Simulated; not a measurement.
# Relaxation around La on the Ca site in CaF₂

La on the Ca site in CaF₂, a crystal with space group Fm3̄m: neutral, in a supercell of 81 atoms whose total spin moment was set to 1 μB. The atoms were relaxed with PBEsol.

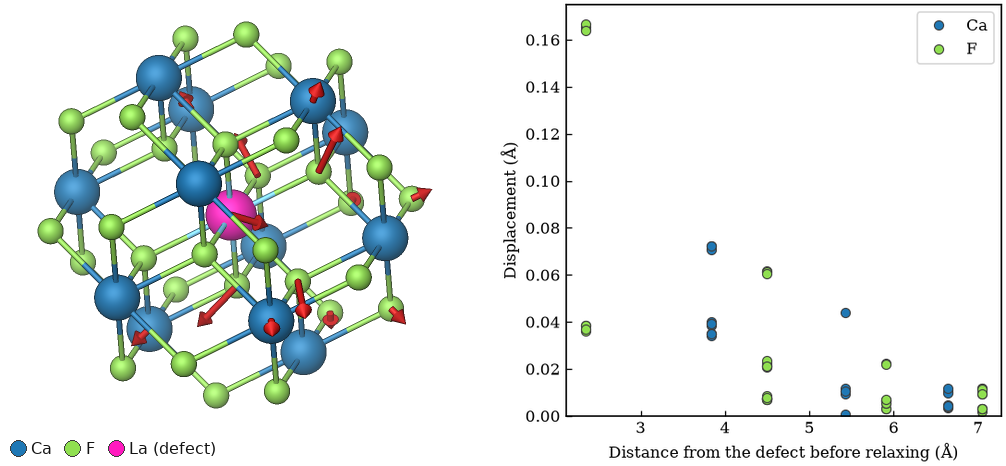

Left: the surroundings of the defect before relaxing, with arrows 9 times as long as the displacements. Right: how far each other atom moves.

The nearest neighbours of the La atom are eight F. Their distance from it grows from 2.35 to 2.43 Å on average. La itself leaves the site's centre by 0.12 Å. The largest displacement of another atom is 0.17 Å; beyond 5.7 Å, half the shortest distance between a defect and its periodic image, no atom moves by more than 0.03 Å.

The run (relaxation of atoms, PBEsol, spin-polarised, Ca26LaF54, 81 atoms, k-mesh 1×1×1, cutoff 420 eV) took 7.2 min on 4 threads of Arm Neoverse V1, shared host.
